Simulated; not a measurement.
## CaF2 (Fluorite, Fm-3m): modes against biaxial strain in the (001) plane

Wanted: the shifts of the zone-centre modes of CaF2 (Fluorite, Fm-3m) with strain.

Calculated with an electronic-structure code; DFT LDA, scalar-relativistic, plane waves, PAW; PAW set soft_1.

### 1. Set-up

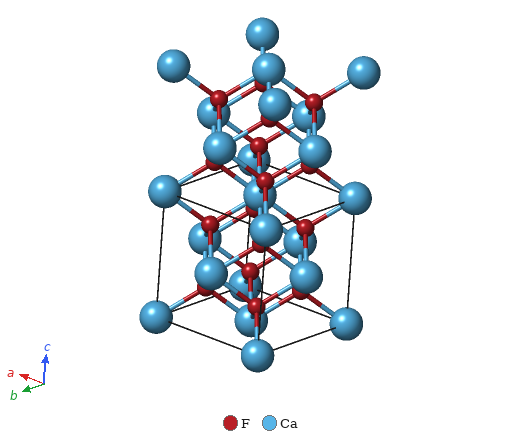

The starting structure, seen from a free direction (fluorine red, calcium blue). 1×1×2 cells are drawn. This picture shows the conventional cell, with its axes. Some periodic images of atoms are drawn too.

### 2. Relaxation

The cell and atoms are relaxed, since residual forces and stress would shift the frequencies.

input.yaml

```yaml
crystal:
  lattice:
    - [0.0, 2.731, 2.731]
    - [2.731, 0.0, 2.731]
    - [2.731, 2.731, 0.0]
  atoms:
    - { symbol: F, position: [0.25, 0.25, 0.25] }
    - { symbol: F, position: [0.75, 0.75, 0.75] }
    - { symbol: Ca, position: [0.0, 0.0, 0.0] }
kpoints:
  mp_grid: { grid: [8, 8, 8] }
hamiltonian:
  xc: lda
  pseudopotentials: { kind: paw, paw: { folder: soft_1 }, xc_functional: pbe }
scf:
  occupations: { method: gaussian, width: 0.02 }
output:
  forces: true
  stress: true
  eigenvalues: true
  write_density: true
  write_potential: true
  elf: true
  volumetric_format: npy
relax:
  adjacent_minimum: "off"
  f_tol: 0.005
  max_steps: 80
  cell: { stress_tol: 0.05 }
```

The run is started by

```console
> dft run input.yaml --threads 4 --pin off --max-ram 10240MiB --backend cpu --events-out ev --progress --plain --runs-dir out
```

Numbers of over 12 decimals in the logs are rounded to 6 here.

What it wrote:

```text
Engine: dft, x86_64-unknown-linux-gnu
Pseudopotentials: kind: paw
Pseudopotential: F, paw, valence charge 7, recommended cutoff 420 eV (normal), soft_1/F.paw
Pseudopotential: Ca, paw, valence charge 10, recommended cutoff 420 eV (normal), soft_1/Ca.paw
Functional definition: SPW92
  exchange = slater_x
  correlation = pw_c
Crystal: 3 atoms, lattice volume = 40.738 Å³
Basis set: ecut = 420 eV, 821 PW (Γ)
Bands: 16, of which v1, the nominal top of the filled ones, is band 12 counted from 1 (11 counted from 0)
Symmetry: 48 space group operations
Space group: Fm-3m (ITA 225), of the structure as read, at distance tolerance 3.4e-5 Å
k-points: 29 of 512
Non-local potential: F, projectors of the file, l = 0: 2, l = 1: 2, l = 2: 1
Non-local potential: Ca, projectors of the file, l = 0: 3, l = 1: 2, l = 2: 2
PAW form: soft (Blöchl's): semilocal exchange-correlation on the pseudo side does not see the compensation charge
PAW frozen core: F, regenerated for the run's functional, and the local potential with it (the file was generated under x = pbe(κ = 0.804, μ = 0.219515), c = pbe(β = 0.066725))
PAW frozen core: Ca, regenerated for the run's functional, and the local potential with it (the file was generated under x = pbe(κ = 0.804, μ = 0.219515), c = pbe(β = 0.066725))
PAW one-centre angular grid: F, 110 points (default); XC on 64 Gauss nodes
PAW one-centre angular grid: Ca, 110 points (default); XC on 64 Gauss nodes
Initial density: superposition of atomic densities (chi_scale 0.1, normalization cell, long waves kept (reshape's long-wave potential 0.00 eV rms))
Initial wavefunctions: pseudopotential atomic-orbital guess
Functional: x = slater, c = lda
SCF iter   1: F=—  HF=-3370.083689 eV  |F-HF|=—  |Δ(HF+E_count)|=         —  Δρ=1.79e-1  dr2=1.23e1  ethr=3.10e-3  ⟨swp⟩=6.4  Hψ=2934  notcnv=0
preconditioner: auto → none  [insulator: Δε(μ)=3.983 eV  Ē_g=15.540 eV  σ=0.020 eV  W_gap=1.00  n_scr=14 (ndim 8)  ℏωp=27.3 eV  f_vac=0.000  D(μ)=0.00/eV (n_scr^D=0)  ε∞_Penn≈4.1]
SCF iter   2: F=—  HF=-3366.688719 eV  |F-HF|=—  |Δ(HF+E_count)|=    3.39e0  Δρ=4.38e-2  dr2=4.16e-1  ethr=3.10e-3  ⟨swp⟩=3.9  Hψ=1337  notcnv=0
SCF iter   3: F=—  HF=-3366.593305 eV  |F-HF|=—  |Δ(HF+E_count)|=   9.54e-2  Δρ=1.06e-2  dr2=2.67e-2  ethr=1.73e-3  ⟨swp⟩=2.1  Hψ=764  notcnv=0
SCF iter   4: F=—  HF=-3366.600297 eV  |F-HF|=—  |Δ(HF+E_count)|=   6.99e-3  Δρ=1.59e-3  dr2=9.69e-4  ethr=1.11e-4  ⟨swp⟩=3.0  Hψ=901  notcnv=0
SCF iter   5: F=—  HF=-3366.600597 eV  |F-HF|=—  |Δ(HF+E_count)|=   2.99e-4  Δρ=2.95e-4  dr2=2.40e-5  ethr=4.04e-6  ⟨swp⟩=2.1  Hψ=930  notcnv=0
SCF iter   6: F=—  HF=-3366.600589 eV  |F-HF|=—  |Δ(HF+E_count)|=   7.85e-6  Δρ=3.20e-5  dr2=2.43e-7  ethr=9.98e-8  ⟨swp⟩=2.0  Hψ=807  notcnv=0
SCF iter   7: F=-3366.600589 eV  HF=-3366.600589 eV  |F-HF|=7.21e-9  |Δ(HF+E_count)|=   6.06e-8  Δρ=3.74e-6  dr2=7.89e-9  ethr=4.17e-10  ⟨swp⟩=8.4  Hψ=3232  notcnv=0
SCF 1 converged in 7 iterations: F = -3366.600589 eV  dr2 = 7.89e-9
  greatest PAW one-centre occupation: 0.996 electrons in one spin orbital (limit 2), on the Ca atom at site 2 (counted from 0), in its partial waves of l = 0
relax step   1: F+E_penalty+E_count = -3366.60058861 eV  Δ(F+E_penalty+E_count) = +0.000e0 eV  max|allowed force component| = 4.240e-18 eV/Å  Δτ_max = 0.0000 Å  P = -6.478 GPa  Ω = 40.738 Å³  (7 SCF iters, dr2 threshold 1.00e-7 eV, accepted)
Crystal: 3 atoms, lattice volume = 38.184 Å³
Basis set: ecut = 420 eV, 725 PW (Γ)
Initial density: handed on by an earlier stage of this run
Initial wavefunctions: those handed on with the density
iter 1 solved again at ethr=5.97e-5 eV; its pass at ethr=3.10e-3 eV (dr2=1.43e-2 eV) is discarded
SCF iter   1: F=—  HF=-3366.675612 eV  |F-HF|=—  |Δ(HF+E_count)|=         —  Δρ=4.82e-3  dr2=1.45e-2  ethr=5.97e-5  ⟨swp⟩=1.1  Hψ=2887  notcnv=0
preconditioner: auto → none  [insulator: Δε(μ)=7.235 eV  Ē_g=18.392 eV  σ=0.020 eV  W_gap=1.00  n_scr=14 (ndim 8)  ℏωp=28.2 eV  f_vac=0.088  D(μ)=0.00/eV (n_scr^D=0)  ε∞_Penn≈3.3]
SCF iter   2: F=—  HF=-3366.670104 eV  |F-HF|=—  |Δ(HF+E_count)|=   5.51e-3  Δρ=3.87e-3  dr2=2.86e-3  ethr=5.97e-5  ⟨swp⟩=2.8  Hψ=872  notcnv=0
SCF iter   3: F=—  HF=-3366.669449 eV  |F-HF|=—  |Δ(HF+E_count)|=   6.55e-4  Δρ=1.21e-3  dr2=5.36e-4  ethr=1.19e-5  ⟨swp⟩=2.0  Hψ=895  notcnv=0
SCF iter   4: F=—  HF=-3366.669310 eV  |F-HF|=—  |Δ(HF+E_count)|=   1.39e-4  Δρ=3.12e-4  dr2=2.08e-5  ethr=2.23e-6  ⟨swp⟩=2.0  Hψ=743  notcnv=0
SCF iter   5: F=—  HF=-3366.669311 eV  |F-HF|=—  |Δ(HF+E_count)|=   8.24e-7  Δρ=3.60e-5  dr2=2.26e-7  ethr=1.25e-9  ⟨swp⟩=8.0  Hψ=3434  notcnv=0
SCF iter   6: F=-3366.669311 eV  HF=-3366.669311 eV  |F-HF|=2.52e-9  |Δ(HF+E_count)|=   1.18e-7  Δρ=2.92e-6  dr2=2.89e-9  ethr=9.43e-10  ⟨swp⟩=5.8  Hψ=2668  notcnv=0
SCF 2 converged in 6 iterations: F = -3366.669311 eV  dr2 = 2.89e-9
relax step   2: F+E_penalty+E_count = -3366.66931082 eV  Δ(F+E_penalty+E_count) = -6.872e-2 eV  max|allowed force component| = 3.778e-17 eV/Å  Δτ_max = 0.0000 Å  P = -0.798 GPa  Ω = 38.184 Å³  energy of the carried Pulay correction = +8.255e-3 eV  (6 SCF iters, dr2 threshold 3.00e-7 eV, accepted)
Crystal: 3 atoms, lattice volume = 37.851 Å³
iter 1 solved again at ethr=1.06e-6 eV; its pass at ethr=3.10e-3 eV (dr2=2.55e-4 eV) is discarded
SCF iter   1: F=—  HF=-3366.671281 eV  |F-HF|=—  |Δ(HF+E_count)|=         —  Δρ=6.37e-4  dr2=2.57e-4  ethr=1.06e-6  ⟨swp⟩=2.1  Hψ=2850  notcnv=0
preconditioner: auto → none  [insulator: Δε(μ)=7.354 eV  Ē_g=18.523 eV  σ=0.020 eV  W_gap=1.00  n_scr=14 (ndim 8)  ℏωp=28.3 eV  f_vac=0.092  D(μ)=0.00/eV (n_scr^D=0)  ε∞_Penn≈3.3]
SCF iter   2: F=—  HF=-3366.671181 eV  |F-HF|=—  |Δ(HF+E_count)|=   1.00e-4  Δρ=4.95e-4  dr2=4.79e-5  ethr=1.06e-6  ⟨swp⟩=2.0  Hψ=891  notcnv=0
SCF iter   3: F=—  HF=-3366.671170 eV  |F-HF|=—  |Δ(HF+E_count)|=   1.02e-5  Δρ=1.76e-4  dr2=1.05e-5  ethr=2.00e-7  ⟨swp⟩=2.0  Hψ=783  notcnv=0
SCF iter   4: F=—  HF=-3366.671168 eV  |F-HF|=—  |Δ(HF+E_count)|=   2.73e-6  Δρ=4.41e-5  dr2=4.21e-7  ethr=4.37e-8  ⟨swp⟩=2.0  Hψ=631  notcnv=0
SCF iter   5: F=-3366.671168 eV  HF=-3366.671168 eV  |F-HF|=2.33e-9  |Δ(HF+E_count)|=   8.53e-9  Δρ=4.99e-6  dr2=4.65e-9  ethr=1.25e-9  ⟨swp⟩=8.4  Hψ=3013  notcnv=0
SCF 3 converged in 5 iterations: F = -3366.671168 eV  dr2 = 4.65e-9
relax step   3: F+E_penalty+E_count = -3366.67116772 eV  Δ(F+E_penalty+E_count) = -1.857e-3 eV  max|allowed force component| = 5.050e-17 eV/Å  Δτ_max = 0.0000 Å  P = +0.094 GPa  Ω = 37.851 Å³  energy of the carried Pulay correction = +9.372e-3 eV  (5 SCF iters, dr2 threshold 3.00e-7 eV, accepted)
[...]
relax step   4: F+E_penalty+E_count = -3366.67106057 eV  Δ(F+E_penalty+E_count) = +1.072e-4 eV  max|allowed force component| = 3.547e-17 eV/Å  Δτ_max = 0.0000 Å  P = -0.001 GPa  Ω = 37.886 Å³  energy of the carried Pulay correction = +9.255e-3 eV  (4 SCF iters, dr2 threshold 2.21e-8 eV, accepted)
[...]
relax step   5: F+E_penalty+E_count = -3366.66516117 eV  Δ(F+E_penalty+E_count) = +5.899e-3 eV  max|allowed force component| = 4.240e-17 eV/Å  Δτ_max = 0.0000 Å  P = -0.343 GPa  Ω = 37.886 Å³  stress off target by 3.43e-1 GPa  SCF on the basis re-selected at this cell (its energy is not comparable with the rows above)  (6 SCF iters)
[...]
relax step   6: F+E_penalty+E_count = -3366.66570481 eV  Δ(F+E_penalty+E_count) = -5.436e-4 eV  max|allowed force component| = 4.703e-17 eV/Å  Δτ_max = 0.0000 Å  P = +0.004 GPa  Ω = 37.760 Å³  energy of the carried Pulay correction = +4.104e-4 eV  (4 SCF iters, dr2 threshold 2.95e-7 eV, accepted)
iter 1 solved again at ethr=8.86e-7 eV; its pass at ethr=3.10e-3 eV (dr2=2.13e-4 eV) is discarded
SCF iter   1: F=—  HF=-3366.665324 eV  |F-HF|=—  |Δ(HF+E_count)|=         —  Δρ=2.85e-5  dr2=7.75e-8  ethr=8.86e-7  ⟨swp⟩=2.2  Hψ=3951  notcnv=0
eigensolver tolerance schedule: the retry pair's looser diagonalisation over-reported the residual by 2742.42 of it (diagonalisation noise at 3.62 of the residual, at the tolerance the schedule requests for it); recorded, not acted on — ethr = c·dr2/N_el stays at c = 1.0e-1
preconditioner: auto → none  [insulator: Δε(μ)=7.379 eV  Ē_g=18.548 eV  σ=0.020 eV  W_gap=1.00  n_scr=14 (ndim 8)  ℏωp=28.3 eV  f_vac=0.092  D(μ)=0.00/eV (n_scr^D=0)  ε∞_Penn≈3.3]
SCF iter   2: F=—  HF=-3366.665324 eV  |F-HF|=—  |Δ(HF+E_count)|=   1.41e-7  Δρ=1.21e-5  dr2=1.90e-8  ethr=3.23e-10  ⟨swp⟩=2.3  Hψ=845  notcnv=0
SCF iter   3: F=—  HF=-3366.665324 eV  |F-HF|=—  |Δ(HF+E_count)|=   1.52e-9  Δρ=5.25e-6  dr2=4.95e-9  ethr=7.92e-11  ⟨swp⟩=2.0  Hψ=629  notcnv=0
SCF iter   4: F=—  HF=-3366.665324 eV  |F-HF|=—  |Δ(HF+E_count)|=   1.39e-9  Δρ=1.14e-6  dr2=2.91e-10  ethr=2.06e-11  ⟨swp⟩=2.0  Hψ=783  notcnv=0
SCF iter   5: F=-3366.665324 eV  HF=-3366.665324 eV  |F-HF|=4.55e-13  |Δ(HF+E_count)|=  6.50e-11  Δρ=2.17e-7  dr2=5.82e-12  ethr=1.00e-12  ⟨swp⟩=4.0  Hψ=2212  notcnv=0
SCF 7 converged in 5 iterations: F = -3366.665324 eV  dr2 = 5.82e-12
relax step   7: F+E_penalty+E_count = -3366.66532405 eV  Δ(F+E_penalty+E_count) = +3.808e-4 eV  max|allowed force component| = 5.050e-17 eV/Å  Δτ_max = 0.0000 Å  P = -0.009 GPa  Ω = 37.760 Å³  stress off target by 8.85e-3 GPa  SCF on the basis re-selected at this cell (its energy is not comparable with the rows above)  (5 SCF iters)
basis re-selected at this cell: Δ(F+E_penalty+E_count) = +3.808e-4 eV, ΔP = -0.013 GPa vs the last step (what re-selecting the basis moved, of the pressure what is left beyond the Pulay correction that the steps carried, after the strain that the cell walked since its last selection, with what the two solves' SCF thresholds leave and, on support functions, any second-order correction that the steps lacked; it is no m [...]
SCF converged after 5 iterations
Free energy (F): -3366.665324 eV
Harris-Foulkes:  -3366.665324 eV  (|F-HF|=4.55e-13)
Internal energy: -3366.665324 eV  (E = F + TS)
E sigma→0 (E₀):  -3366.665324 eV
Fermi energy:    7.353778 eV
--- Per-component energies (eV) ---
  E_band       = -173.708034
  E_kinetic    = 650.170018
  E_local      = -1737.758395  (includes V_loc(G=0)·N_el)
  E_nonlocal   = 272.366246
  E_hartree    = 609.317918
  E_xc         = -278.946263
  E_vxc        = -355.805440  (∫ρ·V_xc dr)
  E_paw        = -1207.081408  (= ΣΔE_a)
  E_vpaw       = -221.317700  (= ΣTr[D̂ρ^β])
  E_aug_tail   = 0.001427  (compensation charges beyond the density's cutoff)
  E_ewald      = -1675.244536
  E_core_change = 0.509669  (= ΣΔE_core)
  E_smearing   = -0.000000  (= −TS)
  E_closure    = -0.000000  (closes the sum)
  Σ components = -3366.665324   (vs F -3366.665324, Δ=0.00e0)
--- Forces (eV/Å), atoms counted from 1 ---
  atom   1  F     -0.00000000     0.00000000     0.00000000
  atom   2  F      0.00000000    -0.00000000    -0.00000000
  atom   3  Ca    -0.00000000     0.00000000    -0.00000000
  max |Σ_I F_I| component: 1.16e-17 eV/Å
--- Stress (GPa, compression-positive) ---
       -0.008848       0.000000      -0.000000
        0.000000      -0.008848       0.000000
       -0.000000       0.000000      -0.008848
  P = ⅓ Tr σ = -0.0088 GPa (-0.088 kbar)
--- Band table (eV; the first three rows and the last of 29) ---
  k-point 0: bands = [... 8 lower, 1.2480, 3.3924, 3.3924, 3.3924, 11.0432, 12.9857, 12.9857, 15.4658]
  k-point 1: bands = [... 8 lower, 1.4060, 3.1872, 3.3106, 3.3106, 11.4616, 13.0275, 13.0275, 15.2935]
  k-point 2: bands = [... 8 lower, 1.7776, 2.7606, 3.1069, 3.1069, 12.3835, 13.1244, 13.1244, 15.0115]
  k-point 28: bands = [... 8 lower, 2.5204, 2.5204, 3.3390, 3.5610, 12.1030, 13.6812, 13.9825, 13.9825]
--- Relaxed structure (5 steps of the walk, 5 accepted, 2 SCFs on fresh bases) ---
  F+E_penalty+E_count = -3366.66532405 eV   max|allowed force component| = 5.050e-17 eV/Å   (the final SCF, on the basis selected at the relaxed cell)
  cell:  # Å, volume = 37.7599 Å³
    - [0, 2.662769, 2.662769]
    - [2.662769, 0, 2.662769]
    - [2.662769, 2.662769, 0]
  atoms:
    - { symbol: F, position: [0.250000, 0.250000, 0.250000] }
    - { symbol: F, position: [0.75, 0.75, 0.75] }
    - { symbol: Ca, position: [0, 0, 0] }
```

Elapsed: 7.5 s, on 4 threads of Intel Xeon at 2.50GHz (Skylake/Cascade Lake), shared host; peak memory 0.33 GiB.

Step by step:

| step | energy less that of the first step (eV) | largest force component (eV/Å) | pressure (GPa) | volume (Å³) |
| --- | --- | --- | --- | --- |
| 1 | 0.0000 | 0.0000 | -6.48 | 40.74 |
| 2 | -0.0687 | 0.0000 | -0.80 | 38.18 |
| 3 | -0.0706 | 0.0000 | 0.09 | 37.85 |
| 4 | -0.0705 | 0.0000 | 0.00 | 37.89 |
| 5* | -0.0646 | 0.0000 | -0.34 | 37.89 |
| 6 | -0.0651 | 0.0000 | 0.00 | 37.76 |
| 7* | -0.0647 | 0.0000 | -0.01 | 37.76 |

Relaxation steps marked * repeat the geometry before them on a plane-wave basis chosen anew for their cell, so energy and pressure can jump there.

Forces are held to the 48 operations that the run works with; a distortion that breaks them can't arise in this run.

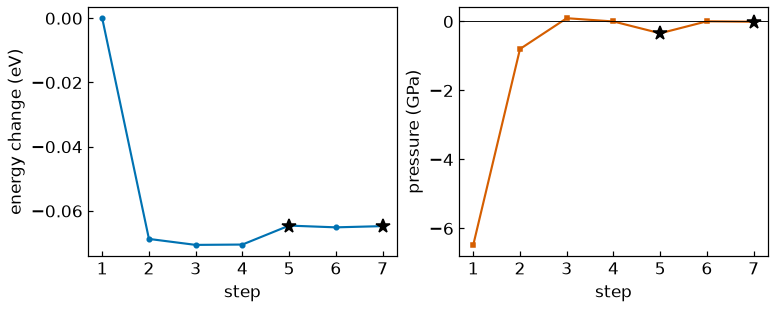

Energy and pressure along the relaxation. Stars mark steps on a basis chosen anew.

| conventional cell, symmetrised | before | after | change |
| --- | --- | --- | --- |
| a (Å) | 5.462 | 5.326 | -2.5 % |
| b (Å) | 5.462 | 5.326 | -2.5 % |
| c (Å) | 5.462 | 5.326 | -2.5 % |
| volume (Å³/atom) | 13.58 | 12.59 | -7.3 % |

Final coordinates:

```xyz
3
Lattice="0.0000 2.6628 2.6628 2.6628 0.0000 2.6628 2.6628 2.6628 0.0000" Properties=species:S:1:pos:R:3 pbc="T T T"
F     1.3314    1.3314    1.3314
F     3.9942    3.9942    3.9942
Ca    0.0000    0.0000    0.0000
```

Numbers from this step:

```
pressure          : -0.008848 GPa
gap on the k-mesh : 7.379 eV
volume per atom   : 12.59 Å³
```

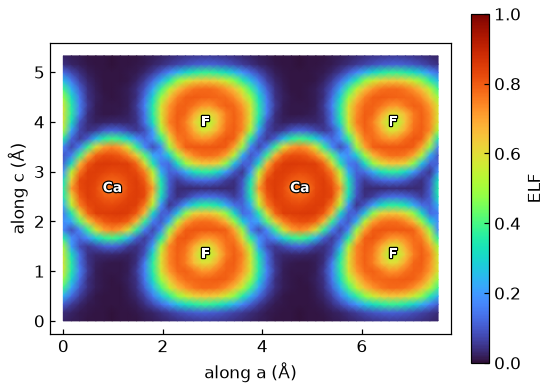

ELF in the ac plane of a cell with a along [110], b along [-110] and c along [001] of the cube at fractional y = 0.000, with atoms of F and Ca within 0.2 Å of it. It is the smooth field of the valence electrons, not physical close to the nuclei. The map starts off the cell's origin, so that atoms lie inside it.

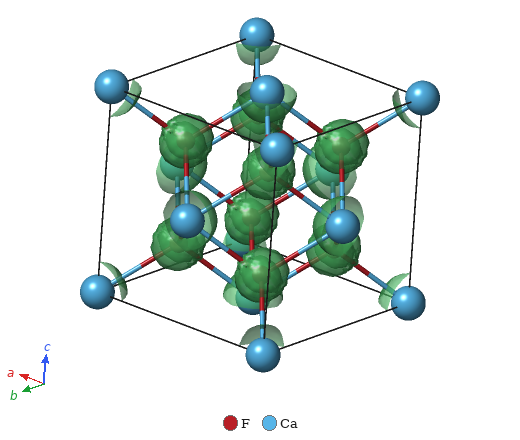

Surface of ELF = 0.78.

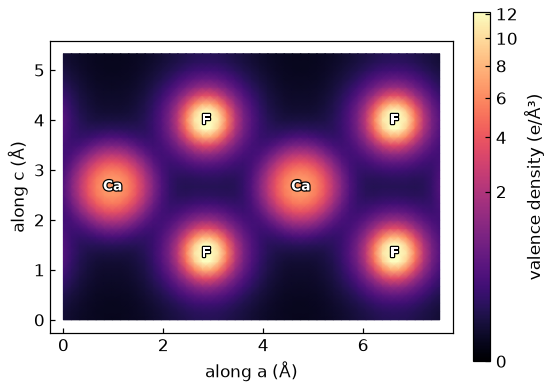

Valence density in the ac plane of a cell with a along [110], b along [-110] and c along [001] of the cube at fractional y = 0.000, with atoms of F and Ca within 0.2 Å of it. It is the smooth field of the valence electrons, not physical close to the nuclei. The map starts off the cell's origin, so that atoms lie inside it. The colour scale is stretched toward low values.

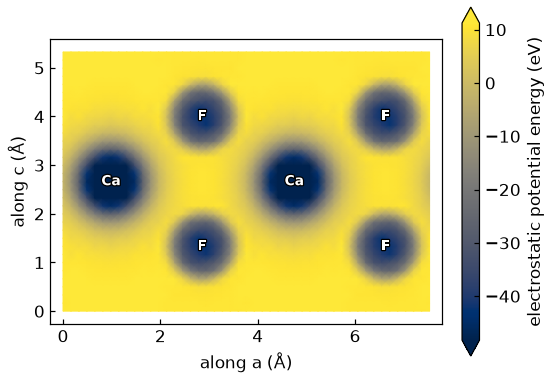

Electrostatic potential energy in the ac plane of a cell with a along [110], b along [-110] and c along [001] of the cube at fractional y = 0.000, with atoms of F and Ca within 0.2 Å of it. With pseudopotentials it is smooth inside the atoms' cores, unlike the true potential. The map starts off the cell's origin, so that atoms lie inside it.

In this step the volume went from 13.58 to 12.59 Å³/atom.

### 3. Tight relaxation

Phonons need small forces and stress, so the relaxation is finished with tight tolerances on 8×8×8 k points.

input.yaml, the sections that differ from step 2:

```yaml
crystal:
  lattice:
    - [0.0, 2.6627689184, 2.6627689184]
    - [2.6627689184, 0.0, 2.6627689184]
    - [2.6627689184, 2.6627689184, 0.0]
  atoms:
    - { symbol: F, position: [0.25, 0.25, 0.25] }
    - { symbol: F, position: [0.75, 0.75, 0.75] }
    - { symbol: Ca, position: [0.0, 0.0, 0.0] }
scf:
  occupations: { method: fixed }
output:
  forces: true
  stress: true
  eigenvalues: true
relax:
  adjacent_minimum: "off"
  f_tol: 0.001
  max_steps: 60
  cell: { stress_tol: 0.01 }
# kpoints, hamiltonian: as in step 2
```

What it wrote:

```text
[...]
Crystal: 3 atoms, lattice volume = 37.760 Å³
Basis set: ecut = 420 eV, 725 PW (Γ)
Bands: 16, of which v1, the nominal top of the filled ones, is band 12 counted from 1 (11 counted from 0)
Symmetry: 48 space group operations
[...]
k-points: 29 of 512
[...]
--- Relaxed structure (1 steps of the walk, 1 accepted, 1 SCFs on fresh bases) ---
[...]
cell:  # Å, volume = 37.7599 Å³
    - [0.0, 2.6627689184, 2.6627689184]
    - [2.6627689184, 0.0, 2.6627689184]
    - [2.6627689184, 2.6627689184, 0.0]
  atoms:
    - { symbol: F, position: [0.250000, 0.250000, 0.250000] }
    - { symbol: F, position: [0.75, 0.75, 0.75] }
    - { symbol: Ca, position: [0.0, 0.0, 0.0] }
[key lines of the parts left out:]
SCF converged after 6 iterations
Free energy (F): -3366.665324 eV
Fermi energy:    3.664293 eV
P = ⅓ Tr σ = -0.0088 GPa (-0.088 kbar)
```

Wall time 2.3 s (4 threads); peak memory 0.32 GiB.

Little changed from the start: no atom moved by 0.005 Å and no cell edge by 0.1 %.

Numbers from this step:

* pressure: -0.008845 GPa

The forces vanish by symmetry and the pressure is -0.009 GPa, within the tolerances set. The cell now holds 12.59 Å³/atom.

(Continued in part 2 of 3.)

[Logs are printed without paths, hosts, clocks, repeated set-up lines and the standing remarks that a program may print on its own settings, such as how far it seeks lower states.]

[Hosts, paths, dates, database ids (printed as entryN), source tags and the programs' standing remarks are cut or masked in the printed files.]
